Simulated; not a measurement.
# TlBi₂: crystal structure

TlBi₂ in the hexagonal space group P6/mmm; a = 5.613 Å and c = 3.365 Å. The picture shows the structure after relaxing cell and atoms with PBEsol.

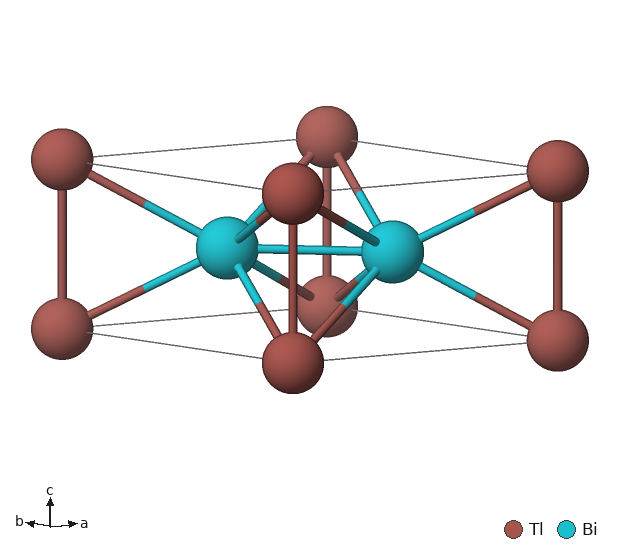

The frame is the conventional cell.

Around each Tl lie twelve Bi and two Tl, two at 3.36 Å and twelve at 3.65 Å. Each Bi has six Tl and five Bi neighbours, five at 3.24–3.36 Å and six at 3.65 Å.

With 1 formula unit in a cell of 91.8 Å³ the density is 11.26 g/cm³.

The run (cell relaxation, PBEsol, TlBi2, 3 atoms, k-mesh 12×12×16, cutoff 420 eV) took 73 s on 4 threads of Intel Xeon at 2.50GHz (Skylake/Cascade Lake), shared host.
